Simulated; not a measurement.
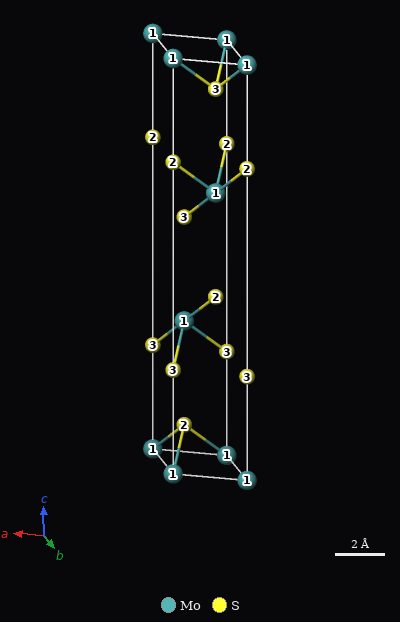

**Figure 1.** The structure as given in the input (ball-and-stick view of the cell 3 times as large as that of the calculation, set on its symmetry axes, seen at an oblique angle; atoms are numbered from 1 in the order of the input). An atom can appear more than once, as a periodic image.

# Geometry relaxation, with input and output: MoS₂ (part 1 of 2)

The run: geometry relaxation of MoS₂ (R-3m, 3 atoms in the cell). Method and program: DFT PBE, scalar-relativistic, plane waves, PAW, spin-polarised.

The structure derives from an entry of the Crystallography Open Database. Figures and captions count atoms from 1; the log counts them from 0 in places.

### The input
```yaml
crystal:
  lattice:
    - [1.5855002912, 0.9153890199, 6.1149982467]
    - [-1.5855002912, 0.9153890199, 6.1149982467]
    - [0.0, -1.8307780399, 6.1149982467]
  atoms:
    - { symbol: Mo, position: [0.0, 0.0, 0.0], spin: 0.05 }
    - { symbol: S, position: [0.75, 0.75, 0.75] }
    - { symbol: S, position: [0.25, 0.25, 0.25] }
basis:
  ecutwfc: 420
  ecutrho_ratio: 4
kpoints:
  mp_grid: { grid: [12, 12, 12] }
hamiltonian:
  xc: pbe
scf:
  occupations: { method: gaussian, width: 0.05 }
  lower_state_search: "off"
output:
  forces: true
  stress: true
  eigenvalues: true
  populations: true
magnetization:
  spin_polarized: true
relax:
  f_tol: 0.02
  max_steps: 40
  cell: { stress_tol: 0.2, fix: [volume] }
checkpoint:
  read: start.run
  write: ck
  compress: false
  write_wavefunctions: false
  write_every: 100000
```

Run on 4 threads of Arm Neoverse V2, 24 GiB of memory available, shared host.

Launched with:
```bash
dft run input.yaml --threads 4 --pin off --max-ram 9216MiB --backend cpu --events-out ev --progress --plain --runs-dir out
```

### What the program printed
```
Warning: checkpoint.read: spin seed differs: saved f585175c40f3…, current f586ef76afa8…; the loaded state replaces the seed-built initial guess (but the starting_ns of a DFT+U solve that opens without the state's occupation matrices), so the run may converge into the producing seed's basin, or, where the symmetry group that follows from this deck's starting moments and starting_ns does not hold the saved magnetisation, lose that magnetisation at its first build. Where atoms have moved since the state was saved, this difference can also decide whether moments are moved with them. A self-consistent run of this deck without the state starts from its starting moments and, under a DFT+U term, its starting_ns
basis.fft_grid_basis auto: the FFT boxes are laid along the combinations [[1, 0, -1], [0, 1, -1], [0, 0, 1]] of the cell's own vectors, 3.171, 3.171 and 6.383 Å long. The dense box has 24×24×45 points. Along the cell's own vectors, as sized, it would have 45×45×45, 3.52 times as many. Of the 12 symmetry operations that the crystal satisfies within crystal.symmetry.tolerance (time reversal apart; of a slab, those that keep its plane) the dense box along the cell's own vectors carries 12, and the one as laid loses 8 of those. basis.fft_grid_basis: typed keeps the cell's own vectors: state it where this run's energies or levels are differenced outside the engine with another run's, or held beside a run that keeps those vectors.
Engine: dft, aarch64-unknown-linux-gnu
Pseudopotentials: kind: paw
Pseudopotential: Mo, paw, valence charge 14, recommended cutoff 420 eV (normal), Mo.paw
Pseudopotential: S, paw, valence charge 6, recommended cutoff 420 eV (normal), S.paw
Functional definition: PBE
  parameter kappa = 0.804
  parameter beta = 0.06672455060314922
  exchange = pbe_x(kappa = kappa, mu = beta*pi^2/3)
  correlation = pbe_c(beta = beta)
Crystal: 3 atoms, lattice volume = 53.250 Å³
Basis set: ecut = 420 eV, 1023 PW (Γ), FFT grids on a1−a3, a2−a3, a3, exchange–correlation on 48×48×90 points (8 copies of the dense FFT grid, shifted against one another)
Bands: 18, of which v1, the nominal top of the filled ones, is band 13 counted from 1 (12 counted from 0)
Symmetry: 12 space group operations
Space group: R-3m (ITA 166), of the structure as read, at distance tolerance 3.8e-5 Å
Magnetic group: BNS 166.97 (UNI 1327), of the structure as read, at distance tolerance 3.8e-5 Å
k-points: 189 of 1728
Non-local potential: Mo, projectors of the file, l = 0: 3, l = 1: 2, l = 2: 2, l = 3: 1
Non-local potential: S, projectors of the file, l = 0: 2, l = 1: 2, l = 2: 2
PAW form: soft (Blöchl's): semilocal exchange-correlation on the pseudo side does not see the compensation charge
PAW one-centre angular grid: Mo, 590 points (default); XC on 64 Gauss nodes
PAW one-centre angular grid: S, 110 points (default); XC on 64 Gauss nodes
Initial density: read from a saved state, or passed on in memory by an earlier SCF of this step, an earlier step, the calling program or the single point that the run made first
Stability of the state it starts from, as read at its close in the collinear treatment: not read negative (Ritz values of 1 − χ₀K, real part plus size of imaginary part, from 0.82 to 0.92, by its mixing steps under the symmetry group of the SCF that read it); its run was given moments
Starting moments: Σ|m| = 0.05 μB on 1 of 3 sites; this step starts from the density that it was given
Initial wavefunctions: pseudopotential atomic-orbital guess
Functional: x = pbe(κ = 0.804, μ = 0.2195149727645171), c = pbe(β = 0.06672455060314922)
iter 1 solved again at ethr=3.52e-7 eV; its pass at ethr=3.10e-3 eV (dr2=9.14e-5 eV) is discarded
SCF iter   1: F=—  HF=-6761.897650 eV  |F-HF|=—  |Δ(HF+E_count)|=         —  Δρ=6.51e-7 (↑6.51e-7 ↓5.47e-7)  dr2=2.86e-9  dr2_m=5.90e-12  M=0.000 μB ∫|m|=0.000 μB  β_m=0.30  ethr=3.52e-7  ⟨swp⟩=3.1  Hψ=55918  notcnv=0
eigensolver tolerance schedule: the retry pair's looser diagonalisation over-reported the residual by 32001.23 of it (diagonalisation noise at an unbounded share of the residual, at the tolerance the schedule requests for it); recorded, not acted on — ethr = c·dr2/N_el stays at c = 1.0e-1
preconditioner: auto → Kerker (q_TF=auto, 2.421 Å⁻¹)  [metal: Δε(μ)=0.016 eV  Ē_g=9.047 eV  σ=0.050 eV  W_gap=0.18  n_scr=16 (ndim 8)  ℏωp=21.6 eV  f_vac=0.015  D(μ)=1.79/eV (n_scr^D=16)]
spin=Collinear: Kerker preconditioning applied to the charge; magnetization (m = ρ↑ − ρ↓) channel mixes plain (no charge-response kernel on spin).
SCF iter   2: F=-6761.897650 eV  HF=-6761.897650 eV  |F-HF|=1.75e-10  |Δ(HF+E_count)|=   3.71e-8  Δρ=4.03e-7 (↑4.03e-7 ↓3.27e-7)  dr2=3.98e-10  dr2_m=3.59e-12  M=0.000 μB ∫|m|=0.000 μB  ethr=1.10e-11  ⟨swp⟩=7.0  Hψ=30215  notcnv=0
WARN: the starting moments were not kept: the SCF closed with an absolute magnetisation of 2.6e-6 μB, where they sum to 0.05 μB in size (1 site). That is at most 0.1 of that sum. Measured as dr2_m measures the in/out step, that magnetisation stands 1.1e-12 eV from none, at or under the dr2_threshold of 1.0e-7 eV: it is no larger than a step whose dr2_m would equal this threshold. The system may hold no moment; this SCF shows only that its start led to no more than that. This SCF took its magnetisation from a saved state (the deck's checkpoint.read, a session's seed or a resume), or from the single point or search that the run made first, and not from the starting moments. Where the run's atoms have moved since that state, how it is taken is a key of its own (checkpoint.density_extrapolation: follow_atoms, where typed, takes the whole of its magnetisation to them with its atoms, but for some exceptions; the density_extrapolation keyword of a session's seed is the same key). To be rid of a resumed run's state, run its deck in a fresh run directory. To be rid of the state of a single point that the run made first, give starting moments in the input or, where a deck that gives them still makes one, type scf.lower_state_search: off. To try another start, run it without that state.
SCF 1 converged in 2 iterations: F = -6761.897650 eV  dr2 = 3.98e-10
  greatest PAW one-centre occupation: 0.998 electrons in one spin orbital (limit 2), on the Mo atom at site 0 (counted from 0), in its partial waves of l = 0
relax step   1: F+E_penalty+E_count = -6761.89764980 eV  Δ(F+E_penalty+E_count) = +0.000e0 eV  max|allowed force component| = 1.024e0 eV/Å  Δτ_max = 0.0000 Å  P = +7.883 GPa  Ω = 53.250 Å³  fix = [volume]  reactions: volume +7.883 GPa  (2 SCF iters, dr2 threshold 1.00e-7 eV, accepted)
Basis set: ecut = 420 eV, 1011 PW (Γ), FFT grids on a1−a3, a2−a3, a3, exchange–correlation on 48×48×90 points (8 copies of the dense FFT grid, shifted against one another)
Initial density: handed on by an earlier stage of this run
Initial wavefunctions: those handed on with the density
iter 1 solved again at ethr=1.11e-4 eV; its pass at ethr=3.10e-3 eV (dr2=2.87e-2 eV) is discarded
SCF iter   1: F=—  HF=-6761.961480 eV  |F-HF|=—  |Δ(HF+E_count)|=         —  Δρ=2.61e-3 (↑2.61e-3 ↓2.61e-3)  dr2=2.48e-2  dr2_m=8.55e-9  M=0.000 μB ∫|m|=0.000 μB  β_m=0.30  ethr=1.11e-4  ⟨swp⟩=1.0  Hψ=39068  notcnv=0
preconditioner: auto → Kerker (q_TF=auto, 2.421 Å⁻¹)  [metal: Δε(μ)=0.030 eV  Ē_g=8.795 eV  σ=0.050 eV  W_gap=0.31  n_scr=16 (ndim 8)  ℏωp=21.6 eV  f_vac=0.007  D(μ)=1.28/eV (n_scr^D=4)]
spin=Collinear: Kerker preconditioning applied to the charge; magnetization (m = ρ↑ − ρ↓) channel mixes plain (no charge-response kernel on spin).
SCF iter   2: F=—  HF=-6761.959207 eV  |F-HF|=—  |Δ(HF+E_count)|=   2.27e-3  Δρ=1.69e-3 (↑1.69e-3 ↓1.69e-3)  dr2=7.82e-3  dr2_m=4.93e-9  M=0.000 μB ∫|m|=0.000 μB  β_m=0.49  ethr=9.55e-5  ⟨swp⟩=1.0  Hψ=6804  notcnv=0
SCF iter   3: F=—  HF=-6761.957944 eV  |F-HF|=—  |Δ(HF+E_count)|=   1.26e-3  Δρ=6.67e-4 (↑6.67e-4 ↓6.67e-4)  dr2=1.43e-3  dr2_m=8.45e-10  M=0.000 μB ∫|m|=0.000 μB  β_m=0.60  ethr=3.01e-5  ⟨swp⟩=1.0  Hψ=6806  notcnv=0
SCF iter   4: F=—  HF=-6761.957680 eV  |F-HF|=—  |Δ(HF+E_count)|=   2.63e-4  Δρ=1.52e-4 (↑1.52e-4 ↓1.52e-4)  dr2=6.95e-5  dr2_m=8.49e-12  M=0.000 μB ∫|m|=0.000 μB  β_m=0.80  ethr=5.50e-6  ⟨swp⟩=2.1  Hψ=9739  notcnv=0
SCF iter   5: F=—  HF=-6761.957680 eV  |F-HF|=—  |Δ(HF+E_count)|=   8.23e-7  Δρ=5.27e-5 (↑5.27e-5 ↓5.27e-5)  dr2=1.33e-5  dr2_m=1.82e-12  M=0.000 μB ∫|m|=0.000 μB  β_m=0.90  ethr=2.67e-7  ⟨swp⟩=2.1  Hψ=9608  notcnv=0
SCF iter   6: F=—  HF=-6761.957681 eV  |F-HF|=—  |Δ(HF+E_count)|=   1.30e-6  Δρ=1.19e-5 (↑1.19e-5 ↓1.19e-5)  dr2=8.71e-7  dr2_m=2.27e-14  M=0.000 μB ∫|m|=0.000 μB  β_m=0.95  ethr=5.12e-8  ⟨swp⟩=1.4  Hψ=7692  notcnv=0
SCF iter   7: F=-6761.957681 eV  HF=-6761.957681 eV  |F-HF|=1.93e-8  |Δ(HF+E_count)|=   2.89e-7  Δρ=4.35e-6 (↑4.35e-6 ↓4.35e-6)  dr2=8.52e-8  dr2_m=6.20e-15  M=-0.000 μB ∫|m|=0.000 μB  ethr=1.15e-9  ⟨swp⟩=5.4  Hψ=27786  notcnv=0
the starting moments were not kept: the SCF closed with an absolute magnetisation of 9.7e-8 μB, where they sum to 0.05 μB in size (1 site). That is at most 0.1 of that sum. Measured as dr2_m measures the in/out step, that magnetisation stands 1.2e-15 eV from none, at or under the dr2_threshold of 3.0e-7 eV: it is no larger than a step whose dr2_m would equal this threshold.
SCF 2 converged in 7 iterations: F = -6761.957681 eV  dr2 = 8.52e-8
relax step   2: F+E_penalty+E_count = -6761.95768117 eV  Δ(F+E_penalty+E_count) = -6.003e-2 eV  max|allowed force component| = 2.179e-1 eV/Å  Δτ_max = 0.0727 Å  P = +0.552 GPa  Ω = 53.250 Å³  fix = [volume]  reactions: volume +0.552 GPa  (7 SCF iters, dr2 threshold 3.00e-7 eV, accepted)
iter 1 solved again at ethr=4.55e-6 eV; its pass at ethr=3.10e-3 eV (dr2=1.18e-3 eV) is discarded
SCF iter   1: F=—  HF=-6761.960919 eV  |F-HF|=—  |Δ(HF+E_count)|=         —  Δρ=5.43e-4 (↑5.43e-4 ↓5.43e-4)  dr2=1.22e-3  dr2_m=6.59e-10  M=0.000 μB ∫|m|=0.000 μB  β_m=0.30  ethr=4.55e-6  ⟨swp⟩=2.2  Hψ=37037  notcnv=0
preconditioner: auto → Kerker (q_TF=auto, 2.421 Å⁻¹)  [metal: Δε(μ)=0.002 eV  Ē_g=8.826 eV  σ=0.050 eV  W_gap=0.02  n_scr=16 (ndim 8)  ℏωp=21.6 eV  f_vac=0.009  D(μ)=1.28/eV (n_scr^D=4)]
spin=Collinear: Kerker preconditioning applied to the charge; magnetization (m = ρ↑ − ρ↓) channel mixes plain (no charge-response kernel on spin).
SCF iter   2: F=—  HF=-6761.960811 eV  |F-HF|=—  |Δ(HF+E_count)|=   1.08e-4  Δρ=3.31e-4 (↑3.31e-4 ↓3.30e-4)  dr2=3.36e-4  dr2_m=3.82e-10  M=0.000 μB ∫|m|=0.000 μB  β_m=0.45  ethr=4.55e-6  ⟨swp⟩=1.0  Hψ=6804  notcnv=0
SCF iter   3: F=—  HF=-6761.960762 eV  |F-HF|=—  |Δ(HF+E_count)|=   4.97e-5  Δρ=1.46e-4 (↑1.46e-4 ↓1.45e-4)  dr2=6.58e-5  dr2_m=8.14e-11  M=0.000 μB ∫|m|=0.000 μB  β_m=0.60  ethr=1.29e-6  ⟨swp⟩=1.0  Hψ=6804  notcnv=0
SCF iter   4: F=—  HF=-6761.960749 eV  |F-HF|=—  |Δ(HF+E_count)|=   1.27e-5  Δρ=3.22e-5 (↑3.22e-5 ↓3.22e-5)  dr2=2.59e-6  dr2_m=5.76e-13  M=0.000 μB ∫|m|=0.000 μB  β_m=0.80  ethr=2.53e-7  ⟨swp⟩=2.5  Hψ=9999  notcnv=0
SCF iter   5: F=—  HF=-6761.960749 eV  |F-HF|=—  |Δ(HF+E_count)|=   9.28e-8  Δρ=1.33e-5 (↑1.33e-5 ↓1.33e-5)  dr2=9.06e-7  dr2_m=1.02e-13  M=0.000 μB ∫|m|=0.000 μB  β_m=0.87  ethr=9.97e-9  ⟨swp⟩=2.2  Hψ=10003  notcnv=0
SCF iter   6: F=-6761.960749 eV  HF=-6761.960749 eV  |F-HF|=1.81e-8  |Δ(HF+E_count)|=   2.75e-8  Δρ=2.68e-6 (↑2.68e-6 ↓2.68e-6)  dr2=4.83e-8  dr2_m=5.99e-15  M=0.000 μB ∫|m|=0.000 μB  ethr=1.15e-9  ⟨swp⟩=3.2  Hψ=23344  notcnv=0
the starting moments were not kept: the SCF closed with an absolute magnetisation of 5.7e-8 μB, where they sum to 0.05 μB in size (1 site). That is at most 0.1 of that sum. Measured as dr2_m measures the in/out step, that magnetisation stands 5.9e-16 eV from none, at or under the dr2_threshold of 3.0e-7 eV: it is no larger than a step whose dr2_m would equal this threshold.
SCF 3 converged in 6 iterations: F = -6761.960749 eV  dr2 = 4.83e-8
```

Timing: the PBE fixed-volume relaxation behind this (3 atoms in its input) took 18 s of wall time on 4 threads of Arm Neoverse V2. The machine was shared, so the time is rough. The program was a development build.
